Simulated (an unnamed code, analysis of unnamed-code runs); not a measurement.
# V_Na in Na2WO4 (Fd-3m), charge −1, part 2 of 2

One charge state (−1) of a vacancy in Na2WO4 (Fd-3m), run in a cell of 56 host atoms with 1 Na taken out.

unnamed code; plane-wave PAW DFT, PBEsol; relaxation and single points of a defect supercell at fixed charge in a uniform background.

So far: Set-up; Relaxation, PBEsol.

## Step 3: Single point

Level of this step: plane-wave PAW DFT, PBEsol; single point of a charged defect supercell on the structure relaxed with PBEsol; PAW set soft_1 (unnamed code).

This run also reports how far each state near the gap is spread.

qm1.point/input.yaml reads:

```yaml
crystal:
  checkpoint: "../qm1.relax_smeared.run"
  host: checkpoint
total_charge: -1
basis:
  ecutwfc: 420
  xc_grid: 2
hamiltonian:
  xc: pbesol
  pseudopotentials: { kind: paw, paw: { folder: soft_1 }, xc_functional: pbe }
kpoints:
  mp_grid: { grid: [1, 1, 1] }
scf:
  occupations: { method: fermi_dirac, width: 0.01 }
  max_iter: 60
output:
  forces: true
  eigenvalues: true
  charged_corrections:
    epsilon: 2.86
    static_epsilon: 6.1
    defect_position: [0.875, 0.375, 0.625]
  eigenstates: { localisation: true }
  populations: true
  band_densities: [{ bands: [v1, v1] }, { bands: [c1, c1] }]
  write_density: true
  write_potential: true
  volumetric_format: npy
  elf: true
checkpoint:
  read: "../qm1.relax_smeared.run"
  write: "../qm1.point.run"
  compress: false
  write_wavefunctions: false
  write_every: 100000
```

Started as:

```sh
dft run input.yaml --threads 4 --pin off --max-ram 7536MiB --backend cpu --events-out ev --progress --plain --runs-dir out
```

Numbers of over 12 decimals in the logs are rounded to 6 here.

The log of the run:

```text
[...]
crystal.checkpoint: the structure is that of <dir>, a `relax` run, at its step 5: its result, under pbesol at a charge of -1 e; 55 atoms read, 0 with a starting moment; crystal.structure_sha256 for this input is
[...]
Crystal: 55 atoms, lattice volume = 755.765 Å³
Basis set: ecut = 420 eV, 14771 PW (Γ), exchange–correlation on 128×128×128 points (8 copies of the dense FFT grid, shifted against one another)
Bands: 275, of which v1, the nominal top of the filled ones, is band 220 counted from 1 (219 counted from 0)
Symmetry: 1 space group operations
[...]
k-points: 1
[...]
Stability of the state it starts from, as read at its close in the unpolarized treatment: not read negative (Ritz values of 1 − χ₀K, real part plus size of imaginary part, from 0.71 to 1.2, by its mixing steps under no symmetry)
[...]
SCF iter   1: F=—  HF=-122176.424417 eV  |F-HF|=—  |Δ(HF+E_count)|=         —  Δρ=2.13e-6  dr2=4.60e-8  ethr=3.30e-11  ⟨swp⟩=3.0  Hψ=422  notcnv=0
[...]
SCF iter   2: F=-122176.424417 eV  HF=-122176.424417 eV  |F-HF|=8.12e-9  |Δ(HF+E_count)|=   6.23e-9  Δρ=1.17e-6  dr2=1.40e-8  ethr=1.05e-11  ⟨swp⟩=7.0  Hψ=1415  notcnv=0
SCF 1 converged in 2 iterations: F = -122176.424417 eV  dr2 = 1.40e-8
[...]
SCF converged after 2 iterations
Free energy (F): -122176.424417 eV
[...]
Internal energy: -122176.424417 eV  (E = F + TS)
E sigma→0 (E₀):  -122176.424417 eV
Fermi energy:    6.574773 eV
[...]
--- Forces (eV/Å), atoms counted from 1 ---
  atom   1  Na     0.00009267    -0.00053938    -0.00031940
  atom   2  Na     0.00143460     0.00051358     0.00076343
  atom   3  Na     0.00048918     0.00020203    -0.00077850
  [... 3 atoms left out ...]
  atom   7  Na     0.00067374     0.00068645    -0.00058574
  [... 5 atoms left out ...]
  atom  13  Na     0.00020717    -0.00106085     0.00064631
  atom  14  Na    -0.00025868     0.00040711    -0.00005145
  [... 12 atoms left out ...]
  atom  27  O     -0.00111480    -0.00109176     0.00020201
  atom  28  O     -0.00076462    -0.00074515     0.00006541
  [... 9 atoms left out ...]
  atom  38  O     -0.00088286     0.00002480     0.00035910
  [... 3 atoms left out ...]
  atom  42  O     -0.00060695     0.00097989     0.00008345
  [... 3 atoms left out ...]
  atom  46  O      0.00110492     0.00077567    -0.00071635
  [... 7 atoms left out ...]
  atom  54  O      0.00028830     0.00054718    -0.00140854
  [... 1 atom left out ...]
  max |Σ_I F_I| component: 5.55e-5 eV/Å
--- Charged-cell corrections in eV (Makov–Payne, q = -1.000 e, ε = 2.860 of the electrons, 6.100 with the ions) ---
[...]
E_corr1          = +0.784149  (monopole, q²α_M/2εL)
  F Makov-Payne    = n/a  (the rows are of the electrons' constant alone; dft place-levels tells what screens the charge)
[...]
--- Band table (eV) ---
[...]
--- Löwdin populations: 55 sites ---
  site symbol       q [e]
     0     Na      8.2691
     1     Na      8.2726
     2     Na      8.2692
  [... 3 atoms left out ...]
     6     Na      8.2692
  [... 5 atoms left out ...]
    12     Na      8.2692
    13     Na      8.2691
  [... 12 atoms left out ...]
    26      O      6.6848
    27      O      6.6848
  [... 9 atoms left out ...]
    37      O      6.6848
  [... 3 atoms left out ...]
    41      O      6.6847
  [... 3 atoms left out ...]
    45      O      6.6847
  [... 7 atoms left out ...]
    53      O      6.6847
  [... 1 atom left out ...]
  spilling = 0.004843 (of n_electrons = 440.000000)
--- Band densities, each state counted as filled ---
  window                                       electrons  max residual (eV)  cut levels
  bands: [v1, v1]                               2.000000             1.0e-9           1
  bands: [c1, c1]                               2.000000             2.0e-5           0
```

It took 4.5 s on 4 threads of Arm Neoverse V1, shared host; peak memory 0.89 GiB.

From eigenstates.tsv, first k-point; energies on the run's zero. The participation number counts the atoms that a state is spread over, of 55; bands count from 0.

```tsv
spin	band	energy (eV)	occupation	participation	largest share on	share
both	214	3.992	2.00	22.2	O33	0.10
both	215	3.992	2.00	22.2	O33	0.10
both	216	4.041	2.00	14.5	O46	0.10
both	217	4.068	2.00	23.6	O24	0.05
both	218	4.101	2.00	21.6	O48	0.07
both	219	4.102	2.00	21.6	O32	0.08
both	220	9.041	0.00	52.2	W19	0.02
both	221	9.294	0.00	9.6	W22	0.21
both	222	9.294	0.00	9.6	W17	0.21
both	223	9.330	0.00	11.4	W17	0.19
both	224	9.330	0.00	11.4	W22	0.19
```

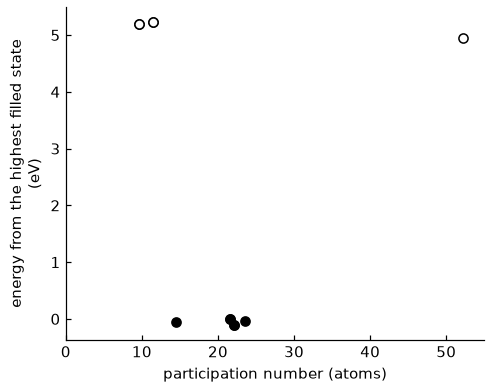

States next to the filling edge at the first k-point: energy against spread. Filled marks are occupied, open marks empty.

Under PBEsol at the zone centre alone, the highest filled state is spread over 22 of 55 atoms, and the lowest empty one, 4.94 eV above it, is spread over 52 of 55 atoms.

Valence electrons by atom (Löwdin), nearest atoms first, with the excess over far atoms of the same element, which can also hold differences between inequivalent host sites (the log counts sites from 0):

```tsv
atom	distance from the centre (Å)	electrons	excess
O54	2.51	6.685	-0.058
O27	2.52	6.685	-0.058
O46	2.52	6.685	-0.058
O42	2.52	6.685	-0.058
O28	2.52	6.685	-0.058
O38	2.53	6.685	-0.058
Na3	3.08	8.269	-0.005
Na7	3.08	8.269	-0.005
```

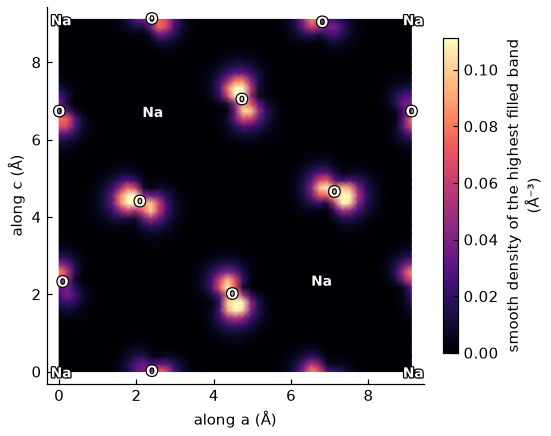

Smooth density of the highest filled band in the ac plane at fractional y = 0.375, through the centre, with atoms of Na and O within 0.45 Å of it.

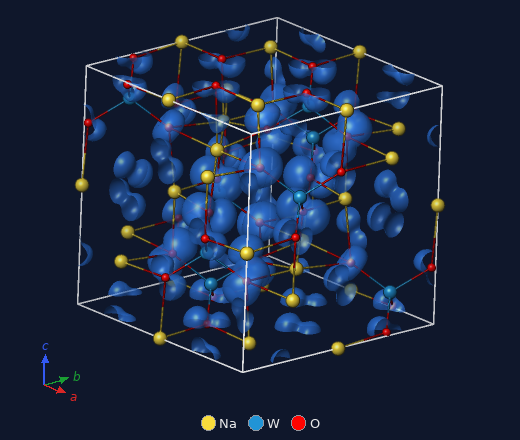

Surface of smooth density of the highest filled band = 0.009 Å⁻³, which holds about 70 % of the integral of its size.

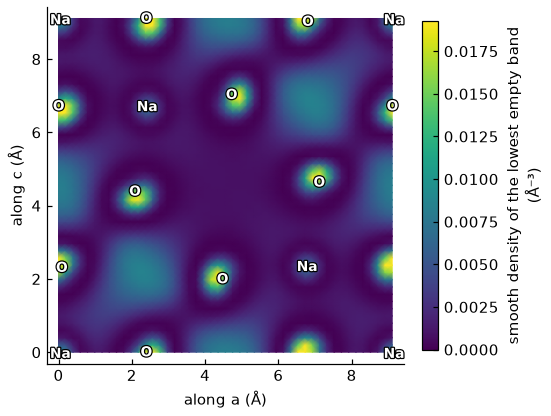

Smooth density of the lowest empty band in the ac plane at fractional y = 0.375, through the centre, with atoms of Na and O within 0.45 Å of it.

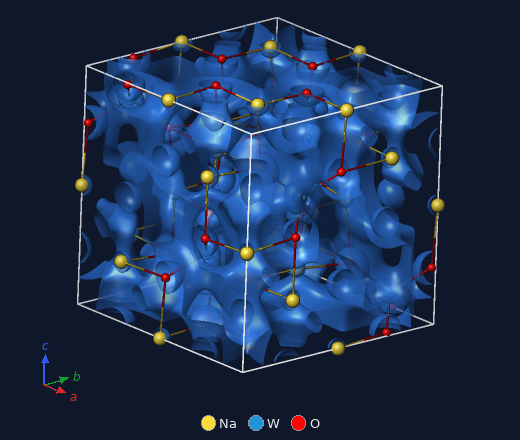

Surface of smooth density of the lowest empty band = 0.0026 Å⁻³, which holds about 70 % of the integral of its size.

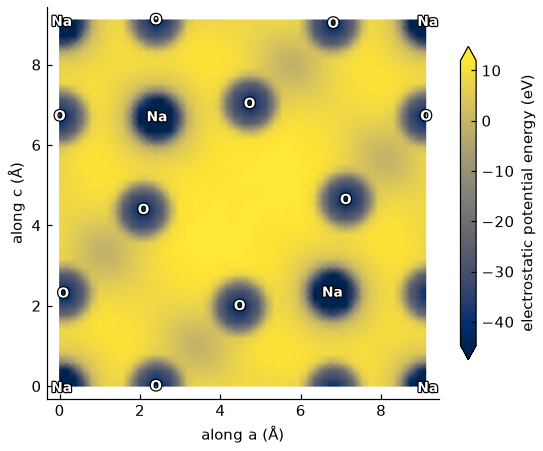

Electrostatic potential energy in the ac plane at fractional y = 0.375, through the centre, with atoms of Na and O within 0.45 Å of it. With pseudopotentials it is smooth inside the atoms' cores, unlike the true potential.

From the caveats of place-levels on the PBEsol run of this state at the zone centre alone, each cut to its opening words:

- charge −1: it parts from the run at its places by a charge that spreads by about 3.5 Å along one vector (1.6 Å or more is wide), by its potential at epsilon 2.86, taken [...]
- charge −1: its only k-point is the zone centre, where a defect's energies can be off by tenths of an eV or more

## Step 4: Outcome

```json
{"charge": "−1", "total moment": "none, the run has no spin polarisation", "energy gained in the first finished relaxation of this state as set up": "1.66 eV, from the randomly displaced start", "largest displacement from the ideal sites": "0.14 Å", "atoms nearest to the centre": "O 2.51, O 2.52, O 2.52, O 2.52, O 2.52, O 2.53 Å", "highest filled state at the first k-point": "spread over 22 of 55 atoms", "lowest empty state at the first k-point": "4.94 eV above it, spread over 52 of 55 atoms"}
```

What this shows: At charge −1 the cell relaxes by 1.66 eV from its start (a figure that depends in part on that start) in its first finished relaxation; after the last one (PBEsol) atoms stand up to 0.14 Å from the ideal sites; at the first k-point the highest filled state is spread over 22 of 55 atoms and the lowest empty one lies 4.94 eV above it. place-levels (PBEsol) holds charge −1 at 0 μB, and puts (0/−1) at 0.31 eV above the valence top, with a gap of 4.98 eV. The energy fell by 1.663 eV from the randomly displaced start; against the sites as typed, Na14 ends farthest off, by 0.14 Å, once the mean shift is taken out. Against a neutral run at the same places, place-levels reads the difference in charge as wide (3.51 Å where it is widest against the cell, wide from 1.58 Å); the carrier so read can be that of either run. Limits: sampling at the zone centre alone can move energies of charged and open-shell states by tenths of an eV or more in cells of this size; PBEsol makes the gap too small and tends to spread out bound carriers; spin–orbit coupling, which can matter with heavy atoms, is left out.

[Logs are printed without paths, hosts, clocks, repeated set-up lines and the standing remarks that a program may print on its own settings, such as how far it seeks lower states.]

[Hosts, paths, dates, database ids (printed as entryN), source tags and the programs' standing remarks are cut or masked in the printed files.]

[A defect's name tells the site on which it was built; relaxed atoms can leave that site.]

[For some hosts the program warned that the k-mesh of the response run may be too coarse for force constants and the static dielectric constant; such warnings are not shown here.]
